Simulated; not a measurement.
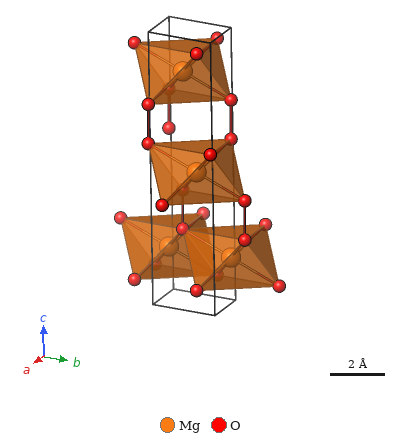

Fig. 1: The structure (polyhedral view of the cell of the calculation, set on other vectors, seen slightly off an axis; polyhedra are completed across the faces of the cell). An atom can appear more than once, as a periodic image.

## Single-point calculation of MgO$_{2}$

- system: MgO$_{2}$ (P-1, 9 atoms in the cell)
- method: DFT PBE, scalar-relativistic, plane waves, PAW, PAW set soft_1, no spin polarisation

The structure derives from a Materials Project entry. Figures and captions count atoms from 1; the log counts them from 0 in places.

Input file
```yaml
crystal:
  lattice:
    - [-3.2064363713, 0.0, 0.0]
    - [-1.6032181856, -2.7768553532, 0.0]
    - [-0.3562707079, -0.6170789674, 10.4595987191]
  atoms:
    - { symbol: Mg, position: [0.6666666667, 0.6296259259, 0.1666833333] }
    - { symbol: Mg, position: [1.0, -0.1851888889, 0.83335] }
    - { symbol: Mg, position: [0.3333333333, 0.2222185185, 0.5000166667] }
    - { symbol: O, position: [0.6666666667, 0.5343199099, 0.5955604057] }
    - { symbol: O, position: [1.0, -0.0582726827, 0.2622270723] }
    - { symbol: O, position: [0.3333333333, 0.1269125024, 0.928893739] }
    - { symbol: O, position: [0.6666666667, 0.5027097198, 0.737806261] }
    - { symbol: O, position: [1.0, 0.9101171272, 0.4044729277] }
    - { symbol: O, position: [0.3333333333, 0.3175245346, 0.0711395943] }
basis:
  ecutwfc: 520.0
kpoints:
  mp_grid: { grid: [10, 10, 3] }
hamiltonian:
  xc: pbe
  pseudopotentials: { kind: paw, paw: { folder: soft_1 } }
scf:
  occupations: { method: gaussian, width: 0.05 }
output:
  forces: true
  stress: true
  eigenvalues: true
  write_density: true
  write_potential: true
  elf: true
  volumetric_format: npy
```

Command:
```bash
dft run input.yaml --threads 2 --pin off --max-ram 4096MiB --backend cpu --events-out ev --progress --plain --runs-dir out
```

Log
```
Engine: dft, aarch64-unknown-linux-gnu
Pseudopotentials: kind: paw
Pseudopotential: Mg, paw, valence charge 10, recommended cutoff 420 eV (normal), [file]
Pseudopotential: O, paw, valence charge 6, recommended cutoff 420 eV (normal), [file]
Functional definition: PBE
  parameter kappa = 0.804
  parameter beta = 0.06672455060314922
  exchange = pbe_x(kappa = kappa, mu = beta*pi^2/3)
  correlation = pbe_c(beta = beta)
Crystal: 9 atoms, lattice volume = 93.130 Å³
Basis set: ecut = 520 eV, 2471 PW (Γ), exchange–correlation on 48×48×160 points (8 copies of the dense FFT grid, shifted against one another)
Bands: 42, of which v1, the nominal top of the filled ones, is band 33 counted from 1 (32 counted from 0)
Symmetry: 2 space group operations
Space group: P-1 (ITA 2), of the structure as read, at distance tolerance 4.5e-5 Å
k-points: 152 of 300
Non-local potential: Mg, projectors of the file, l = 0: 3, l = 1: 2, l = 2: 1
Non-local potential: O, projectors of the file, l = 0: 2, l = 1: 2, l = 2: 1
PAW form: soft (Blöchl's): semilocal exchange-correlation on the pseudo side does not see the compensation charge
PAW one-centre angular grid: Mg, 110 points (default); XC on 64 Gauss nodes
PAW one-centre angular grid: O, 110 points (default); XC on 64 Gauss nodes
Initial density: superposition of atomic densities (chi_scale 0.1, normalization cell, long waves kept (reshape's long-wave potential 0.01 eV rms))
Initial wavefunctions: pseudopotential atomic-orbital guess
Functional: x = pbe(κ = 0.804, μ = 0.2195149727645171), c = pbe(β = 0.06672455060314922)
SCF iter   1: F=—  HF=-9178.677652 eV  |F-HF|=—  |Δ(HF+E_count)|=         —  Δρ=1.34e-1  dr2=9.59e0  ethr=3.10e-3  ⟨swp⟩=6.0  Hψ=27847  notcnv=0  defer=11
preconditioner: auto → Resta (q_TF=auto, 2.576 Å⁻¹)  ε∞=3.9  [insulator: Δε(μ)=2.054 eV  Ē_g=14.689 eV  σ=0.050 eV  W_gap=1.00  n_scr=34 (ndim 8)  ℏωp=24.9 eV  f_vac=0.000  D(μ)=0.00/eV (n_scr^D=0)  ε∞_Penn≈3.9]
SCF iter   2: F=—  HF=-9176.004835 eV  |F-HF|=—  |Δ(HF+E_count)|=    2.67e0  Δρ=6.65e-2  dr2=2.48e0  ethr=3.10e-3  ⟨swp⟩=3.0  Hψ=13691  notcnv=0  defer=441
SCF iter   3: F=—  HF=-9175.305329 eV  |F-HF|=—  |Δ(HF+E_count)|=   7.00e-1  Δρ=9.17e-3  dr2=8.93e-2  ethr=3.10e-3  ⟨swp⟩=3.2  Hψ=10661  notcnv=0  defer=441
SCF iter   4: F=—  HF=-9175.300516 eV  |F-HF|=—  |Δ(HF+E_count)|=   4.81e-3  Δρ=2.45e-3  dr2=7.75e-3  ethr=1.35e-4  ⟨swp⟩=3.2  Hψ=13568  notcnv=0  defer=441
SCF iter   5: F=—  HF=-9175.303250 eV  |F-HF|=—  |Δ(HF+E_count)|=   2.73e-3  Δρ=9.41e-4  dr2=4.84e-4  ethr=1.17e-5  ⟨swp⟩=2.0  Hψ=11430  notcnv=0  defer=441
SCF iter   6: F=—  HF=-9175.303552 eV  |F-HF|=—  |Δ(HF+E_count)|=   3.02e-4  Δρ=1.71e-4  dr2=2.86e-5  ethr=7.33e-7  ⟨swp⟩=2.0  Hψ=10827  notcnv=0  defer=441
SCF iter   7: F=—  HF=-9175.303637 eV  |F-HF|=—  |Δ(HF+E_count)|=   8.46e-5  Δρ=4.06e-5  dr2=1.82e-6  ethr=4.33e-8  ⟨swp⟩=2.0  Hψ=9097  notcnv=0  defer=441
SCF iter   8: F=-9175.303640 eV  HF=-9175.303640 eV  |F-HF|=8.36e-9  |Δ(HF+E_count)|=   2.69e-6  Δρ=1.08e-5  dr2=9.12e-8  ethr=1.52e-10  ⟨swp⟩=14.1  Hψ=50522  notcnv=0
SCF 1 converged in 8 iterations: F = -9175.303640 eV  dr2 = 9.12e-8
  greatest PAW one-centre occupation: 1.000 electrons in one spin orbital (limit 2), on the Mg atom at site 2 (counted from 0), in its partial waves of l = 0
SCF converged after 8 iterations
Free energy (F): -9175.303640 eV
Harris-Foulkes:  -9175.303640 eV  (|F-HF|=8.36e-9)
Internal energy: -9175.303640 eV  (E = F + TS)
E sigma→0 (E₀):  -9175.303640 eV
Fermi energy:    7.020365 eV
--- Per-component energies (eV) ---
  E_band       = -1065.793820
  E_kinetic    = 1219.471272
  E_local      = -6650.432794  (includes V_loc(G=0)·N_el)
  E_nonlocal   = 899.489051
  E_hartree    = 2250.619974
  E_xc         = -509.793482
  E_vxc        = -651.416103  (∫ρ·V_xc dr)
  E_paw        = -1875.003728  (= ΣΔE_a)
  E_vpaw       = -384.145562  (= ΣTr[D̂ρ^β])
  E_aug_tail   = 0.001063  (compensation charges beyond the density's cutoff)
  E_ewald      = -4509.654996
  E_smearing   = -0.000000  (= −TS)
  E_closure    = 0.000000  (closes the sum)
  Σ components = -9175.303640   (vs F -9175.303640, Δ=0.00e0)
--- Forces (eV/Å), atoms counted from 1 ---
  atom   1  Mg    -0.11035560    -0.08505997    -0.39936198
  atom   2  Mg     0.11035560     0.08505997     0.39936198
  atom   3  Mg     0.00000000     0.00000000     0.00000000
  atom   4  O     -0.01989580    -0.07042269     0.03373013
  atom   5  O      0.03093346     0.05676281     0.07251234
  atom   6  O     -0.98706918    -1.27012858     1.41750168
  atom   7  O     -0.03093346    -0.05676281    -0.07251234
  atom   8  O      0.01989580     0.07042269    -0.03373013
  atom   9  O      0.98706918     1.27012858    -1.41750168
  max |Σ_I F_I| component: 0.00e0 eV/Å
--- Stress (GPa, compression-positive) ---
        2.047225       0.286431       2.486612
        0.286431      -1.847477       4.395722
        2.486611       4.395724      -5.900373
  P = ⅓ Tr σ = -1.9002 GPa (-19.002 kbar)
--- Band table (eV; the first three rows and the last of 152) ---
  k-point 0: bands = ["-67.3057", "-67.1615", "-67.1615", "-34.0801", "-34.0460", "-34.0446", "-33.9337", "-33.9318", "-33.9188", "-33.9183", "-33.8865", "-33.8864", "-14.9762", "-14.7115", "-13.2910", "-9.6780", "-9.5242", "-8.4043", "-1.0824", "0.5527", "1.2641", "2.4837", "2.5054", "2.7141", "2.7380", "3.6271", "3.7628", "5.0966", "5.3700", "5.7646", "5.9341", "6.0503", "6.0808", "8.0065", "9.1286", "10.7337", "11.0777", "11.7070", "12.9192", "15.7630", "15.7931", "18.0400"]
  k-point 1: bands = ["-67.3057", "-67.1615", "-67.1615", "-34.0801", "-34.0460", "-34.0446", "-33.9337", "-33.9318", "-33.9188", "-33.9183", "-33.8865", "-33.8864", "-14.9668", "-14.7257", "-13.2797", "-9.9396", "-9.0943", "-8.5887", "-0.8718", "0.0670", "1.5835", "2.4729", "2.4930", "2.7331", "2.7582", "3.6062", "3.7315", "5.1437", "5.4657", "5.6908", "5.7568", "6.0996", "6.1639", "7.8768", "9.4080", "10.2630", "11.4653", "11.6693", "12.8318", "15.7133", "16.2566", "17.3279"]
  k-point 2: bands = ["-67.3055", "-67.1613", "-67.1613", "-34.0795", "-34.0479", "-34.0466", "-33.9332", "-33.9315", "-33.9196", "-33.9189", "-33.8895", "-33.8894", "-14.9383", "-14.6878", "-13.2497", "-9.6402", "-9.4776", "-8.4174", "-1.0436", "0.5175", "1.2160", "2.2482", "2.4500", "2.5059", "2.6998", "3.3630", "3.6644", "5.1283", "5.3300", "5.6361", "5.8127", "5.9091", "6.1013", "8.0693", "9.2947", "10.7619", "11.4583", "11.9972", "13.1778", "15.9133", "16.0268", "18.2505"]
  k-point 151: bands = ["-67.3035", "-67.1593", "-67.1593", "-34.0794", "-34.0736", "-34.0521", "-33.9529", "-33.9528", "-33.9254", "-33.9244", "-33.8947", "-33.8945", "-14.5365", "-14.4874", "-12.8344", "-9.2537", "-8.8985", "-8.6814", "-0.4078", "-0.2178", "0.4098", "0.4488", "1.4117", "1.8011", "2.0236", "2.3173", "3.1622", "3.9374", "4.3106", "4.9395", "5.4124", "5.7157", "5.9612", "8.3084", "10.1359", "10.5362", "14.4328", "14.7938", "15.3189", "16.6578", "17.0839", "17.8623"]
```

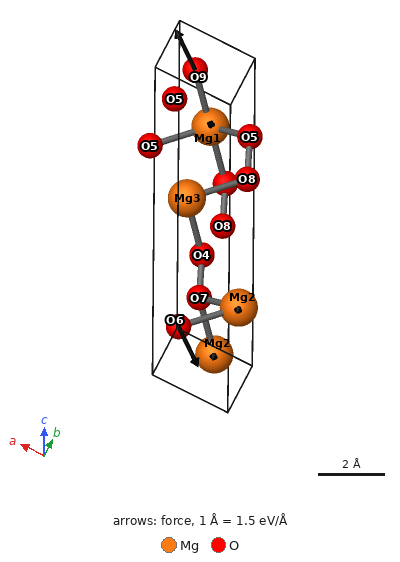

Fig. 2: Forces on the atoms as black arrows (ball-and-stick view of the cell of the calculation, set on other vectors, seen at an oblique angle; atoms are numbered from 1 in the order of the input); the smallest are left out. The largest act on O6, O9 (2.14 eV/Å). The geometry is not a stationary point of this energy.

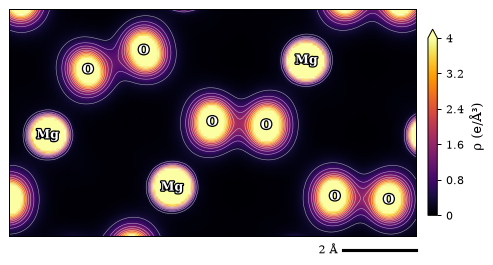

Fig. 3: Valence pseudo-density on the (11̄0) plane of the conventional cell. The section cuts through Mg and O sites. O–O (1.49 Å): ρ at the midpoint is about 1.7 e/Å³. Mg–O (2.10 Å): ρ is about 0.33 e/Å³ halfway. Away from the nuclei the density in this plane falls to 0.02 e/Å³ at its lowest. The fields are those of the smooth PAW valence density.

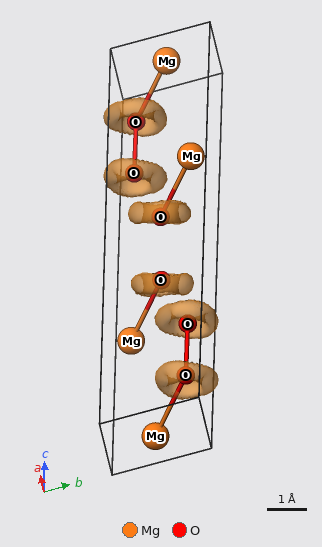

Fig. 4: Isosurface of the ELF at 0.85 (orange), seen at an oblique angle. Only the valence region is drawn (cores and ρ < 0.01 e/Å³ removed). Sticks mark near contacts. The outline is the cell set on symmetry axes. Values along the shortest contacts: O–O (1.49 Å): the ELF peaks at about 0.70 between the atoms. Mg–O (2.10 Å): the ELF is about 0.40 at the midpoint.

Results in brief

| quantity | value |
| --- | --- |
| outcome | converged |
| space group (tolerance 0.01 Å) | P-1 (2) |
| electrons treated | 66 |
| free energy | −9175.3036 eV |
| Fermi energy | 7.020 eV |
| gap on the k-point mesh | 1.71 eV |
| pressure | −1.90 GPa |
| largest force (length of the vector) | 2.144 eV/Å |
| hardware | 2 threads of Arm Neoverse N1, 98 GiB of memory available, shared host |
| wall time | 60 s (CPU time 2 min) |
| peak memory | 0.73 GiB |
